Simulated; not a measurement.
Field-gradient calculation, with input and output: Ni3Si (part 1 of 2)

Ni3Si (Pm-3m, 4 atoms in the cell), computed with DFT, PBE, plane waves, PAW, spin-polarised.

The structure derives from an entry of the Crystallography Open Database. Figures and captions count atoms from 1; the log counts them from 0 in places.

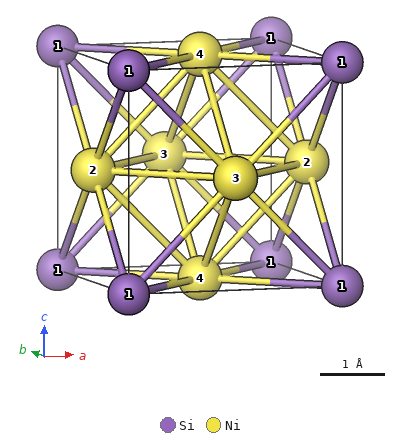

Fig. 1: The input geometry (ball-and-stick view of the cell of the calculation, seen slightly off an axis; atoms are numbered from 1 in the order of the input). Near neighbours in the crystal (not all of them lie inside the picture): Si has 12 Ni at 2.51 Å; Ni has 8 Ni at 2.51 Å and 4 Si at 2.51 Å.

**The input**
```yaml
crystal:
  lattice:
    - [3.5511, 0.0, 0.0]
    - [0.0, 3.5511, 0.0]
    - [0.0, 0.0, 3.5511]
  atoms:
    - { symbol: Si, position: [0.0, 0.0, 0.0] }
    - { symbol: Ni, position: [0.0, 0.5, 0.5], spin: 1.5 }
    - { symbol: Ni, position: [0.5, 0.0, 0.5], spin: 1.5 }
    - { symbol: Ni, position: [0.5, 0.5, 0.0], spin: 1.5 }
magnetization:
  spin_polarized: true
kpoints:
  mp_grid: { grid: [13, 13, 13] }
scf:
  occupations: { method: fermi_dirac, width: 0.05 }
  eigensolver: { kind: davidson }
hamiltonian:
  xc: pbe
  pseudopotentials: { kind: paw }
output:
  forces: true
  stress: true
  populations: true
  efg: { quadrupole_moments_barn: { Ni: 0.162 }, contact_densities: true }
  write_density: true
  write_potential: true
  elf: true
  volumetric_format: npy
basis:
  precision: f64
```

Hardware: 1 thread of Intel Xeon (Granite Rapids), 64 GiB of memory available, shared host.

Run as:
```bash
dft run input.yaml --threads 1 --pin off --max-ram 3072MiB --backend cpu --events-out ev --progress --plain --runs-dir out
```

**Log**
```
Engine: dft, x86_64-unknown-linux-gnu
Pseudopotentials: kind: paw
Pseudopotential: Si, paw, valence charge 4, recommended cutoff 420 eV (normal), Si.paw
Pseudopotential: Ni, paw, valence charge 18, recommended cutoff 420 eV (normal), Ni.paw
Functional definition: PBE
  parameter kappa = 0.804
  parameter beta = 0.06672455060314922
  exchange = pbe_x(kappa = kappa, mu = beta*pi^2/3)
  correlation = pbe_c(beta = beta)
Crystal: 4 atoms, lattice volume = 44.780 Å³
Basis set: ecut = 420 eV, 895 PW (Γ), exchange–correlation on 48×48×48 points (8 copies of the dense FFT grid, shifted against one another)
Bands: 38, of which v1, the nominal top of the filled ones, is band 29 counted from 1 (28 counted from 0)
Symmetry: 48 space group operations
Space group: Pm-3m (ITA 221), of the structure as read, at distance tolerance 3.6e-5 Å
Magnetic group: BNS 221.92 (UNI 1594), of the structure as read, at distance tolerance 3.6e-5 Å
k-points: 84 of 2197
Non-local potential: Si, projectors of the file, l = 0: 2, l = 1: 2, l = 2: 2
Non-local potential: Ni, projectors of the file, l = 0: 3, l = 1: 2, l = 2: 3, l = 3: 1
PAW form: soft (Blöchl's): semilocal exchange-correlation on the pseudo side does not see the compensation charge
PAW one-centre angular grid: Si, 110 points (default); XC on 64 Gauss nodes
PAW one-centre angular grid: Ni, 590 points (default); XC on 64 Gauss nodes
Initial density: superposition of atomic densities (chi_scale 0.1, normalization cell)
Starting moments: Σ|m| = 4.5 μB on 3 of 4 sites
Initial wavefunctions: pseudopotential atomic-orbital guess
Functional: x = pbe(κ = 0.804, μ = 0.2195149727645171), c = pbe(β = 0.06672455060314922)
iter 1 solved again at ethr=2.43e-3 eV; its pass at ethr=1.00e-1 eV (dr2=1.41e0 eV) is discarded
SCF iter   1: F=—  HF=-18153.919871 eV  |F-HF|=—  |Δ(HF+E_count)|=         —  Δρ=1.70e-1 (↑1.70e-1 ↓1.14e-1)  dr2=1.28e0  dr2_m=8.06e0  M=0.769 μB ∫|m|=1.051 μB  β_m=0.30  ethr=2.43e-3  ⟨swp⟩=3.2  Hψ=32168  notcnv=0
Mixer restart at iter 1: flushing history
preconditioner: auto → Kerker (q_TF=auto, 2.848 Å⁻¹)  [metal: Δε(μ)=0.002 eV  Ē_g=8.692 eV  σ=0.050 eV  W_gap=0.01  n_scr=18 (ndim 8)  ℏωp=32.4 eV  f_vac=0.000  D(μ)=3.80/eV (n_scr^D=32)]
spin=Collinear: Kerker preconditioning applied to the charge; magnetization (m = ρ↑ − ρ↓) channel mixes plain (no charge-response kernel on spin).
SCF iter   2: F=—  HF=-18153.889758 eV  |F-HF|=—  |Δ(HF+E_count)|=   3.01e-2  Δρ=1.31e-1 (↑1.06e-1 ↓1.31e-1)  dr2=5.06e-1  dr2_m=5.67e0  M=0.389 μB ∫|m|=0.626 μB  β_m=0.65  ethr=2.21e-3  ⟨swp⟩=2.8  Hψ=13642  notcnv=0  defer=2
SCF iter   3: F=—  HF=-18156.600070 eV  |F-HF|=—  |Δ(HF+E_count)|=    2.71e0  Δρ=5.22e-2 (↑5.22e-2 ↓3.34e-2)  dr2=2.16e-1  dr2_m=7.15e-1  M=0.177 μB ∫|m|=0.329 μB  β_m=0.79  ethr=8.72e-4  ⟨swp⟩=3.9  Hψ=19089  notcnv=0  defer=12
SCF iter   4: F=—  HF=-18156.946537 eV  |F-HF|=—  |Δ(HF+E_count)|=   3.46e-1  Δρ=2.59e-2 (↑2.59e-2 ↓2.32e-2)  dr2=8.50e-1  dr2_m=1.80e-3  M=0.021 μB ∫|m|=0.059 μB  β_m=0.77  ethr=3.73e-4  ⟨swp⟩=4.0  Hψ=18587  notcnv=0  defer=8
SCF iter   5: F=—  HF=-18156.775596 eV  |F-HF|=—  |Δ(HF+E_count)|=   1.71e-1  Δρ=9.17e-3 (↑4.68e-3 ↓9.17e-3)  dr2=2.68e-2  dr2_m=1.81e-2  M=0.050 μB ∫|m|=0.094 μB  β_m=0.88  ethr=3.73e-4  ⟨swp⟩=3.6  Hψ=16367  notcnv=0  defer=4
SCF iter   6: F=—  HF=-18156.767738 eV  |F-HF|=—  |Δ(HF+E_count)|=   7.86e-3  Δρ=4.32e-3 (↑4.04e-3 ↓4.32e-3)  dr2=1.87e-2  dr2_m=7.25e-5  M=0.009 μB ∫|m|=0.019 μB  β_m=0.94  ethr=4.62e-5  ⟨swp⟩=3.9  Hψ=17159  notcnv=0  defer=1
SCF iter   7: F=—  HF=-18156.768973 eV  |F-HF|=—  |Δ(HF+E_count)|=   1.24e-3  Δρ=1.48e-3 (↑1.18e-3 ↓1.48e-3)  dr2=1.93e-3  dr2_m=1.26e-5  M=-0.000 μB ∫|m|=0.001 μB  β_m=0.97  ethr=3.23e-5  ⟨swp⟩=2.5  Hψ=12856  notcnv=0
iter 8 solved again at ethr=8.64e-8 eV; its pass at ethr=3.32e-6 eV (dr2=5.01e-5 eV) is discarded
SCF iter   8: F=—  HF=-18156.769232 eV  |F-HF|=—  |Δ(HF+E_count)|=   2.59e-4  Δρ=3.46e-4 (↑3.46e-4 ↓1.17e-4)  dr2=2.34e-5  dr2_m=2.04e-5  M=-0.002 μB ∫|m|=0.004 μB  β_m=0.99  ethr=8.64e-8  ⟨swp⟩=3.7  Hψ=27613  notcnv=0
eigensolver tolerance schedule: the retry pair's looser diagonalisation over-reported the residual by 1.14 of it (diagonalisation noise at 1.21 of the residual, at the tolerance the schedule requests for it); recorded, not acted on — ethr = c·dr2/N_el stays at c = 1.0e-1
SCF iter   9: F=—  HF=-18156.769205 eV  |F-HF|=—  |Δ(HF+E_count)|=   2.68e-5  Δρ=9.47e-5 (↑2.76e-5 ↓9.47e-5)  dr2=2.45e-6  dr2_m=1.29e-6  M=-0.001 μB ∫|m|=0.001 μB  β_m=0.99  ethr=4.04e-8  ⟨swp⟩=2.5  Hψ=11453  notcnv=0
SCF iter  10: F=—  HF=-18156.769205 eV  |F-HF|=—  |Δ(HF+E_count)|=   1.58e-7  Δρ=2.67e-5 (↑1.31e-5 ↓2.67e-5)  dr2=5.24e-7  dr2_m=2.27e-8  M=-0.000 μB ∫|m|=0.000 μB  β_m=1.00  ethr=4.23e-9  ⟨swp⟩=3.3  Hψ=13792  notcnv=0
SCF iter  11: F=—  HF=-18156.769205 eV  |F-HF|=—  |Δ(HF+E_count)|=   5.45e-8  Δρ=4.70e-6 (↑1.85e-6 ↓4.70e-6)  dr2=6.12e-9  dr2_m=3.41e-9  M=-0.000 μB ∫|m|=0.000 μB  β_m=0.96  ethr=9.03e-10  ⟨swp⟩=3.0  Hψ=11789  notcnv=0
SCF iter  12: F=—  HF=-18156.769205 eV  |F-HF|=—  |Δ(HF+E_count)|=   4.25e-9  Δρ=1.29e-6 (↑1.29e-6 ↓9.28e-7)  dr2=2.51e-9  dr2_m=2.91e-11  M=-0.000 μB ∫|m|=0.000 μB  β_m=0.98  ethr=1.06e-11  ⟨swp⟩=4.3  Hψ=18685  notcnv=0
SCF iter  13: F=-18156.769205 eV  HF=-18156.769205 eV  |F-HF|=3.20e-10  |Δ(HF+E_count)|=   1.59e-9  Δρ=5.44e-7 (↑5.44e-7 ↓2.90e-7)  dr2=2.28e-10  dr2_m=7.60e-12  M=-0.000 μB ∫|m|=0.000 μB  ethr=4.33e-12  ⟨swp⟩=3.1  Hψ=13083  notcnv=0
SCF 1 converged in 13 iterations: F = -18156.769205 eV  dr2 = 2.28e-10
  Residual-converged pass: ⟨swp⟩=4.8  Hψ=21482  notcnv=0  max |occ|·‖R‖ = 1.0e-8 eV (tolerance 1.0e-8 eV)  dr2=2.11e-10  dr2_m=7.13e-12  dr2_onsite=1.40e-10  max |Δocc| = 3.8e-10
  greatest PAW one-centre occupation: 1.001 electrons in one spin orbital (limit 2), on the Ni atom at site 3 (counted from 0), in its partial waves of l = 1
```

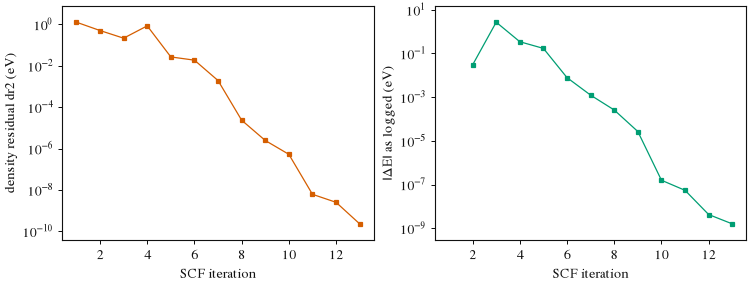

Fig. 2: Convergence of the self-consistent field: density residual dr2 and size of the energy change against the SCF iteration. The residual comes down, with one marked jump up, by a factor of about 4, at step 4.

```
the search or the solves at the SCF's close seem to have found levels that the self-consistency loop had missed (the run counts 3). By its estimate they hold under 1e-12 electrons; where the run keeps them, the occupations were computed again with them
WARN: the starting moments were not kept: the SCF closed with an absolute magnetisation of 7.2e-6 μB, where they sum to 4.5 μB in size (3 sites). That is at most 0.1 of that sum. Measured as dr2_m measures the in/out step, that magnetisation stands 3.6e-11 eV from none, at or under the dr2_threshold of 1.0e-7 eV: it is no larger than a step whose dr2_m would equal this threshold. The system may hold no moment; this SCF shows only that its start led to no more than that. To try another start: raise the starting moments (crystal.atoms[].spin, magnetization.per_species, magnetization.initial_magnetization, or on a non-collinear deck that types none of these the spinor_matrix: blocks that start its atoms; where the total moment is fixed, keep their sum and leave initial_magnetization as it is; typed ones take the place of any that the run laid by itself, positive ones on a crystal's lanthanoids without a Hubbard term where scf.initial_density.shell_occupations: [] is typed) or, if the notice of its spin-set hold's release reads "site moments contracting" or "site moments show no strong build", lengthen the hold (scf.mixing.spin_hold: { on: { confirm: 4 } }). Each may lead to a state that holds a moment. A second SCF, from the converged charge density, with the starting moments and any scf.initial_density.shell_occupations laid on it anew, would have followed, and was not run: the deck does not ask for one (magnetization.retry_lost_moments is false, the default). To let it run, set magnetization.retry_lost_moments: true and run the deck again, where that key's refused combinations let it; where memory then withholds it, that run's warning says so.
SCF converged after 13 iterations
Magnetization: -0.0000 μB (29.0000 up, 29.0000 down)
Absolute magnetization: 0.0000 μB (∫|ρ↑−ρ↓|, with the PAW one-centre terms)
Spin contamination: 0.0000 ħ² per cell (⟨S²⟩ above its minimum at these occupations)
Per-site moments (μB) at R_I (Å): [(2.568709780023315e-7, 1.035790342402014), (-1.8438438797720598e-6, 1.035790342402014), (-1.8438438793673777e-6, 1.035790342402014), (-1.8438438796060596e-6, 1.035790342402014)]
Free energy (F): -18156.769205 eV
Harris-Foulkes:  -18156.769205 eV  (|F-HF|=3.20e-10)
Internal energy: -18156.751557 eV  (E = F + TS)
E sigma→0 (E₀):  -18156.760381 eV
Entropy (-TS):   -0.017648 eV (-4.412 meV/atom)
Fermi energy:    16.703914 eV
--- Per-component energies (eV) ---
  E_band       = -885.983000
  E_kinetic    = 892.543502
  E_local      = -11802.500141  (includes V_loc(G=0)·N_el)
  E_nonlocal   = 1932.996465
  E_hartree    = 5026.531429
  E_xc         = -311.554365
  E_vxc        = -377.566379  (∫ρ·V_xc dr)
  E_paw        = -5405.014715  (= ΣΔE_a)
  E_vpaw       = -1584.518699  (= ΣTr[D̂ρ^β])
  E_aug_tail   = 0.001398  (compensation charges beyond the density's cutoff)
  E_ewald      = -8489.755131
  E_smearing   = -0.017648  (= −TS)
  E_closure    = 0.000000  (closes the sum)
  Σ components = -18156.769205   (vs F -18156.769205, Δ=0.00e0)
--- Forces (eV/Å), atoms counted from 1 ---
  atom   1  Si    -0.00000000    -0.00000000    -0.00000000
  atom   2  Ni     0.00000000    -0.00000000     0.00000000
  atom   3  Ni     0.00000000    -0.00000000     0.00000000
  atom   4  Ni     0.00000000     0.00000000    -0.00000000
  max |Σ_I F_I| component: 2.31e-28 eV/Å
--- Stress (GPa, compression-positive) ---
       -7.416523       0.000000       0.000000
       -0.000000      -7.416523       0.000000
        0.000000       0.000000      -7.416523
  P = ⅓ Tr σ = -7.4165 GPa (-74.165 kbar)
```

Timing: the run behind this (4 atoms in its input) took 19 s of wall time on one thread of Intel Xeon 6975P-C (Granite Rapids). The machine was shared, so the time is rough. The program was a development build.
